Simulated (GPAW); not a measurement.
# CsPbCl₃ with and without local fields

CsPbCl₃, cubic, space group Pm3̄m (No. 221), with a = 5.605 Å. The run used LDA in GPAW, with local fields in the random-phase approximation (RPA), on a mesh of 6 × 6 × 6 k-points, with Lorentzian lines of 0.20 eV full width, widened afterwards by a Gaussian of 0.45 eV to dampen the ripples of the k-mesh.

An outer field makes the electrons answer unevenly within the cell, and that unevenness acts back on them. Leaving it out gives the dashed curve.

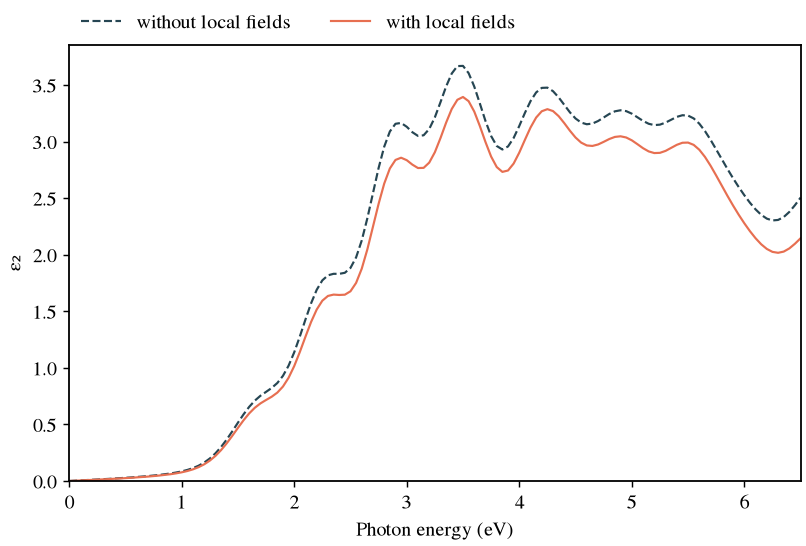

Local fields take the electrons' dielectric constant ε∞ from 4.63 to 4.21, a change of −9.1 %. Over the range shown they shrink the area under ε₂ by 8 %. The tallest peak of ε₂ stays near 3.5 eV while its height goes from 3.67 to 3.39.

Small bumps, above all near the onset, can be left over from the k-mesh. Excitons are missing, so measured absorption is stronger near its onset. Two errors of the gap work against each other: LDA as a rule makes it too small, and leaving out spin–orbit coupling, which is sizeable for Pb, as a rule makes it too large. As a pure bulk crystal this form is stable only at raised temperature.

Unless a measurement is named, the values are calculated.

Measured cost of this study's runs, whether or not they are used above (GPAW, LDA, CsPbCl3, 5 atoms, cutoff 450 eV), all on 1 thread of Arm Neoverse V1, shared host:

| run | k-mesh | local-field cutoff | wall time |
| --- | --- | --- | --- |
| SCF | 4×4×4 | – | 15 s |
| states at fixed density | 6×6×6 | – | 4.1 min |
| dielectric function | 6×6×6 | 60 eV | 22 s |

Each time is that of one step. Some steps read the files of earlier runs, which need not all be listed here.
